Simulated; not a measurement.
C$_{2}$H$_{9}$BSi: molecular dynamics (part 1 of 2)

The run: molecular dynamics of C$_{2}$H$_{9}$BSi. Method and program: RKS r2SCAN-d4/def2-SVP.

The geometry comes from this level: PBE0-D4/def2-TZVP.

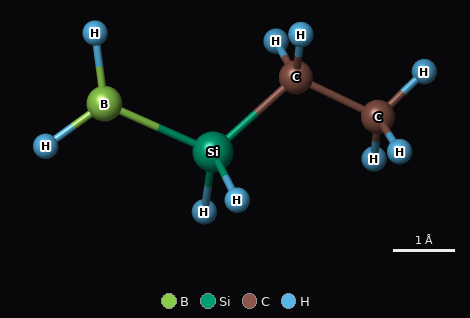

Fig. 1: The input geometry (ball-and-stick view, seen at a tilt). Bond lengths as drawn: B–H 1.20 Å, B–Si 2.01 Å, C–C 1.53 Å, C–H 1.09 to 1.10 Å, C–Si 1.88 Å and H–Si 1.49 to 1.50 Å.

Input file:
```yaml
crystal:
  periodic: [false, false, false]
  atoms:
    - {symbol: B, position_ang: [-1.308733, 2.188283, -0.546656]}
    - {symbol: Si, position_ang: [-0.856048, 0.237918, -0.380949]}
    - {symbol: C, position_ang: [0.845875, -0.155177, 0.318572]}
    - {symbol: C, position_ang: [1.118774, -1.647370, 0.477457]}
    - {symbol: H, position_ang: [-2.275853, 2.529189, -1.163880]}
    - {symbol: H, position_ang: [-0.670855, 3.052671, -0.017931]}
    - {symbol: H, position_ang: [-1.025646, -0.448664, -1.697847]}
    - {symbol: H, position_ang: [-1.905838, -0.332822, 0.524695]}
    - {symbol: H, position_ang: [1.596938, 0.301809, -0.335399]}
    - {symbol: H, position_ang: [0.939149, 0.357076, 1.282571]}
    - {symbol: H, position_ang: [1.048121, -2.169142, -0.480565]}
    - {symbol: H, position_ang: [0.397205, -2.113504, 1.153484]}
    - {symbol: H, position_ang: [2.117312, -1.835069, 0.881148]}
basis:
  gaussian: {orbitals: def2-SVP}
hamiltonian: {xc: {name: r2SCAN}, dispersion: d4}
md: {timestep: 0.5 fs, n_steps: 50, ensemble: nvt_nose_hoover, temperature: 1000, initial_velocities: maxwell_boltzmann, seed: 261}
```

Hardware: 4 threads of Arm Neoverse V2, 23 GiB of memory available, shared host.

Run as:
```bash
dft run in.yaml --threads 4 --pin off --events-out ev --progress --plain --max-ram 10444MiB
```

Output:
```
Functional definition: r2SCAN
  name "r2SCAN"
  cite "Furness, Kaplan, Ning, Perdew & Sun, J. Phys. Chem. Lett. 11, 8208 (2020) doi:10.1021/acs.jpclett.0c02405"
  cite "Furness, Kaplan, Ning, Perdew & Sun, J. Phys. Chem. Lett. 11, 9248 (2020) doi:10.1021/acs.jpclett.0c03077"
  parent r2scan
  parameter k0 = 0.174
  parameter k1 = 0.065
  parameter a1 = 4.9479
  exchange = r2scan_x(k0 = k0, k1 = k1, a1 = a1)
  correlation = r2scan_c
1188 factors; their error is unknown
mean field evaluation 1: about -10758.8782 eV, gradient 5.3e1 eV
mean field evaluation 2: about -10751.9956 eV, gradient 7.2e1 eV
mean field evaluation 4: about -10766.3042 eV, gradient 2.7e0 eV
mean field evaluation 8: about -10766.3308 eV, gradient 5.0e-2 eV
mean field evaluation 16: about -10766.2655 eV, gradient 9.0e-5 eV
mean field -10766.26547650 eV, -395.6529586244 hartree, gradient 1.3e-5 eV, S^2 0.000000; 0 other end points of the search recorded, 0 dependent functions left out
the calculation of the forces begins
reference -10766.26548813 eV, -395.6529590520 hartree; 20, 20 occupied and 85, 85 virtual orbitals, 1188 factors
md step     0: t =     0.00 fs  T =  1000.0 K  F+E_penalty+E_count = -10766.32344455 eV  E_kin = 1.421860 eV  conserved = -10764.90158456 eV  (27 SCF iters)
these checks for a lower state are left out or cut short: starts, cluster_reference, orbital_swaps, neighbouring_geometries, increment
1188 factors; their error is unknown
mean field -10766.22947709 eV, -395.6516356705 hartree, gradient 1.0e-5 eV, S^2 0.000000; 0 other end points of the search recorded, 0 dependent functions left out
the calculation of the forces begins
reference -10766.22948874 eV, -395.6516360989 hartree; 20, 20 occupied and 85, 85 virtual orbitals, 1188 factors
md step     1: t =     0.50 fs  T =   975.4 K  F+E_penalty+E_count = -10766.28740572 eV  E_kin = 1.386864 eV  conserved = -10764.90054188 eV  (28 SCF iters, 3 dispersion substeps)
[... from here on the SCF iterations and repeated set-up lines of each step are left out, up to the last step ...]
md step     2: t =     1.00 fs  T =   899.9 K  F+E_penalty+E_count = -10766.17805283 eV  E_kin = 1.279571 eV  conserved = -10764.89848426 eV  (28 SCF iters, 3 dispersion substeps)
md step     3: t =     1.50 fs  T =   794.8 K  F+E_penalty+E_count = -10766.02618572 eV  E_kin = 1.130084 eV  conserved = -10764.89611238 eV  (29 SCF iters, 3 dispersion substeps)
md step     4: t =     2.00 fs  T =   685.2 K  F+E_penalty+E_count = -10765.86824455 eV  E_kin = 0.974235 eV  conserved = -10764.89403804 eV  (30 SCF iters, 3 dispersion substeps)
md step     5: t =     2.50 fs  T =   593.5 K  F+E_penalty+E_count = -10765.73647984 eV  E_kin = 0.843816 eV  conserved = -10764.89272147 eV  (29 SCF iters, 3 dispersion substeps)
md step     6: t =     3.00 fs  T =   534.0 K  F+E_penalty+E_count = -10765.65160073 eV  E_kin = 0.759340 eV  conserved = -10764.89236103 eV  (29 SCF iters, 3 dispersion substeps)
md step     7: t =     3.50 fs  T =   511.2 K  F+E_penalty+E_count = -10765.61954351 eV  E_kin = 0.726862 eV  conserved = -10764.89283836 eV  (30 SCF iters, 3 dispersion substeps)
md step     8: t =     4.00 fs  T =   520.1 K  F+E_penalty+E_count = -10765.63306434 eV  E_kin = 0.739466 eV  conserved = -10764.89382834 eV  (30 SCF iters, 3 dispersion substeps)
md step     9: t =     4.50 fs  T =   549.9 K  F+E_penalty+E_count = -10765.67654850 eV  E_kin = 0.781864 eV  conserved = -10764.89500969 eV  (29 SCF iters, 3 dispersion substeps)
md step    10: t =     5.00 fs  T =   587.4 K  F+E_penalty+E_count = -10765.73100839 eV  E_kin = 0.835248 eV  conserved = -10764.89620343 eV  (29 SCF iters, 3 dispersion substeps)
md step    11: t =     5.50 fs  T =   619.2 K  F+E_penalty+E_count = -10765.77720985 eV  E_kin = 0.880449 eV  conserved = -10764.89734774 eV  (29 SCF iters, 3 dispersion substeps)
md step    12: t =     6.00 fs  T =   632.7 K  F+E_penalty+E_count = -10765.79719530 eV  E_kin = 0.899592 eV  conserved = -10764.89835667 eV  (29 SCF iters, 3 dispersion substeps)
md step    13: t =     6.50 fs  T =   617.7 K  F+E_penalty+E_count = -10765.77623637 eV  E_kin = 0.878230 eV  conserved = -10764.89894198 eV  (29 SCF iters, 3 dispersion substeps)
md step    14: t =     7.00 fs  T =   569.7 K  F+E_penalty+E_count = -10765.70755614 eV  E_kin = 0.810087 eV  conserved = -10764.89859392 eV  (29 SCF iters, 3 dispersion substeps)
md step    15: t =     7.50 fs  T =   495.2 K  F+E_penalty+E_count = -10765.59972902 eV  E_kin = 0.704143 eV  conserved = -10764.89689711 eV  (29 SCF iters, 3 dispersion substeps)
md step    16: t =     8.00 fs  T =   414.4 K  F+E_penalty+E_count = -10765.48183262 eV  E_kin = 0.589177 eV  conserved = -10764.89414165 eV  (29 SCF iters, 3 dispersion substeps)
md step    17: t =     8.50 fs  T =   357.0 K  F+E_penalty+E_count = -10765.39763510 eV  E_kin = 0.507602 eV  conserved = -10764.89168384 eV  (29 SCF iters, 3 dispersion substeps)
md step    18: t =     9.00 fs  T =   348.5 K  F+E_penalty+E_count = -10765.38482686 eV  E_kin = 0.495469 eV  conserved = -10764.89117538 eV  (28 SCF iters, 3 dispersion substeps)
md step    19: t =     9.50 fs  T =   393.8 K  F+E_penalty+E_count = -10765.45103834 eV  E_kin = 0.559994 eV  conserved = -10764.89305520 eV  (29 SCF iters, 3 dispersion substeps)
md step    20: t =    10.00 fs  T =   473.9 K  F+E_penalty+E_count = -10765.56763052 eV  E_kin = 0.673808 eV  conserved = -10764.89607780 eV  (30 SCF iters, 3 dispersion substeps)
md step    21: t =    10.50 fs  T =   556.8 K  F+E_penalty+E_count = -10765.68768022 eV  E_kin = 0.791751 eV  conserved = -10764.89849428 eV  (30 SCF iters, 3 dispersion substeps)
md step    22: t =    11.00 fs  T =   615.7 K  F+E_penalty+E_count = -10765.77189682 eV  E_kin = 0.875445 eV  conserved = -10764.89938797 eV  (29 SCF iters, 3 dispersion substeps)
md step    23: t =    11.50 fs  T =   638.4 K  F+E_penalty+E_count = -10765.80329060 eV  E_kin = 0.907730 eV  conserved = -10764.89891082 eV  (30 SCF iters, 3 dispersion substeps)
md step    24: t =    12.00 fs  T =   627.5 K  F+E_penalty+E_count = -10765.78616325 eV  E_kin = 0.892220 eV  conserved = -10764.89772788 eV  (29 SCF iters, 3 dispersion substeps)
md step    25: t =    12.50 fs  T =   593.9 K  F+E_penalty+E_count = -10765.73674608 eV  E_kin = 0.844502 eV  conserved = -10764.89646420 eV  (29 SCF iters, 3 dispersion substeps)
md step    26: t =    13.00 fs  T =   550.6 K  F+E_penalty+E_count = -10765.67373520 eV  E_kin = 0.782931 eV  conserved = -10764.89544914 eV  (30 SCF iters, 3 dispersion substeps)
md step    27: t =    13.50 fs  T =   508.7 K  F+E_penalty+E_count = -10765.61289834 eV  E_kin = 0.723235 eV  conserved = -10764.89471937 eV  (30 SCF iters, 3 dispersion substeps)
md step    28: t =    14.00 fs  T =   476.3 K  F+E_penalty+E_count = -10765.56598442 eV  E_kin = 0.677269 eV  conserved = -10764.89417086 eV  (30 SCF iters, 3 dispersion substeps)
md step    29: t =    14.50 fs  T =   459.9 K  F+E_penalty+E_count = -10765.54182087 eV  E_kin = 0.653928 eV  conserved = -10764.89374551 eV  (29 SCF iters, 3 dispersion substeps)
md step    30: t =    15.00 fs  T =   463.9 K  F+E_penalty+E_count = -10765.54691359 eV  E_kin = 0.659629 eV  conserved = -10764.89354617 eV  (29 SCF iters, 3 dispersion substeps)
md step    31: t =    15.50 fs  T =   490.1 K  F+E_penalty+E_count = -10765.58389068 eV  E_kin = 0.696793 eV  conserved = -10764.89380197 eV  (30 SCF iters, 3 dispersion substeps)
md step    32: t =    16.00 fs  T =   535.1 K  F+E_penalty+E_count = -10765.64828674 eV  E_kin = 0.760785 eV  conserved = -10764.89469875 eV  (29 SCF iters, 3 dispersion substeps)
md step    33: t =    16.50 fs  T =   589.1 K  F+E_penalty+E_count = -10765.72612227 eV  E_kin = 0.837688 eV  conserved = -10764.89619195 eV  (30 SCF iters, 3 dispersion substeps)
md step    34: t =    17.00 fs  T =   636.8 K  F+E_penalty+E_count = -10765.79495779 eV  E_kin = 0.905417 eV  conserved = -10764.89792760 eV  (29 SCF iters, 3 dispersion substeps)
md step    35: t =    17.50 fs  T =   660.7 K  F+E_penalty+E_count = -10765.82957780 eV  E_kin = 0.939359 eV  conserved = -10764.89928924 eV  (29 SCF iters, 3 dispersion substeps)
md step    36: t =    18.00 fs  T =   648.3 K  F+E_penalty+E_count = -10765.81154102 eV  E_kin = 0.921765 eV  conserved = -10764.89955201 eV  (29 SCF iters, 3 dispersion substeps)
md step    37: t =    18.50 fs  T =   599.4 K  F+E_penalty+E_count = -10765.73999242 eV  E_kin = 0.852237 eV  conserved = -10764.89822106 eV  (28 SCF iters, 3 dispersion substeps)
md step    38: t =    19.00 fs  T =   530.2 K  F+E_penalty+E_count = -10765.63827573 eV  E_kin = 0.753808 eV  conserved = -10764.89557353 eV  (29 SCF iters, 3 dispersion substeps)
md step    39: t =    19.50 fs  T =   469.4 K  F+E_penalty+E_count = -10765.54861829 eV  E_kin = 0.667385 eV  conserved = -10764.89292318 eV  (29 SCF iters, 3 dispersion substeps)
md step    40: t =    20.00 fs  T =   444.6 K  F+E_penalty+E_count = -10765.51190605 eV  E_kin = 0.632206 eV  conserved = -10764.89194143 eV  (29 SCF iters, 3 dispersion substeps)
md step    41: t =    20.50 fs  T =   466.1 K  F+E_penalty+E_count = -10765.54316514 eV  E_kin = 0.662718 eV  conserved = -10764.89325727 eV  (29 SCF iters, 3 dispersion substeps)
md step    42: t =    21.00 fs  T =   520.5 K  F+E_penalty+E_count = -10765.62245281 eV  E_kin = 0.740025 eV  conserved = -10764.89587264 eV  (29 SCF iters, 3 dispersion substeps)
md step    43: t =    21.50 fs  T =   580.4 K  F+E_penalty+E_count = -10765.70925105 eV  E_kin = 0.825313 eV  conserved = -10764.89811096 eV  (29 SCF iters, 3 dispersion substeps)
md step    44: t =    22.00 fs  T =   621.2 K  F+E_penalty+E_count = -10765.76725293 eV  E_kin = 0.883300 eV  conserved = -10764.89893902 eV  (29 SCF iters, 3 dispersion substeps)
md step    45: t =    22.50 fs  T =   631.6 K  F+E_penalty+E_count = -10765.78057033 eV  E_kin = 0.898027 eV  conserved = -10764.89839443 eV  (29 SCF iters, 3 dispersion substeps)
md step    46: t =    23.00 fs  T =   614.7 K  F+E_penalty+E_count = -10765.75438029 eV  E_kin = 0.873973 eV  conserved = -10764.89713705 eV  (29 SCF iters, 3 dispersion substeps)
md step    47: t =    23.50 fs  T =   581.9 K  F+E_penalty+E_count = -10765.70571076 eV  E_kin = 0.827438 eV  conserved = -10764.89586329 eV  (29 SCF iters, 3 dispersion substeps)
md step    48: t =    24.00 fs  T =   546.0 K  F+E_penalty+E_count = -10765.65295854 eV  E_kin = 0.776386 eV  conserved = -10764.89499186 eV  (30 SCF iters, 3 dispersion substeps)
md step    49: t =    24.50 fs  T =   516.1 K  F+E_penalty+E_count = -10765.60921974 eV  E_kin = 0.733819 eV  conserved = -10764.89461807 eV  (29 SCF iters, 3 dispersion substeps)
these checks for a lower state are left out or cut short: starts, cluster_reference, orbital_swaps, neighbouring_geometries, increment
1188 factors; their error is unknown
mean field -10765.52333975 eV, -395.6256856019 hartree, gradient 1.3e-5 eV, S^2 0.000000; 0 other end points of the search recorded, 0 dependent functions left out
the calculation of the forces begins
reference -10765.52335161 eV, -395.6256860378 hartree; 20, 20 occupied and 85, 85 virtual orbitals, 1188 factors
1188 factors; their error is unknown
mean field evaluation 416: about -10765.5912 eV, gradient 2.3e-1 eV
mean field -10765.52333975 eV, -395.6256856019 hartree, gradient 1.7e-5 eV, S^2 0.000000; 1 other end points of the search recorded, 0 dependent functions left out
the calculation of the forces begins
reference -10765.52335161 eV, -395.6256860378 hartree; 20, 20 occupied and 85, 85 virtual orbitals, 1188 factors
md step    50: t =    25.00 fs  T =   496.4 K  F+E_penalty+E_count = -10765.58039325 eV  E_kin = 0.705756 eV  conserved = -10764.89463489 eV  (28 SCF iters, 3 dispersion substeps)
```

The run behind this (13 atoms in its input) took 79 s (wall time) on 4 threads of Arm Neoverse V2. The machine was shared, so the time is rough. The program was a development build.
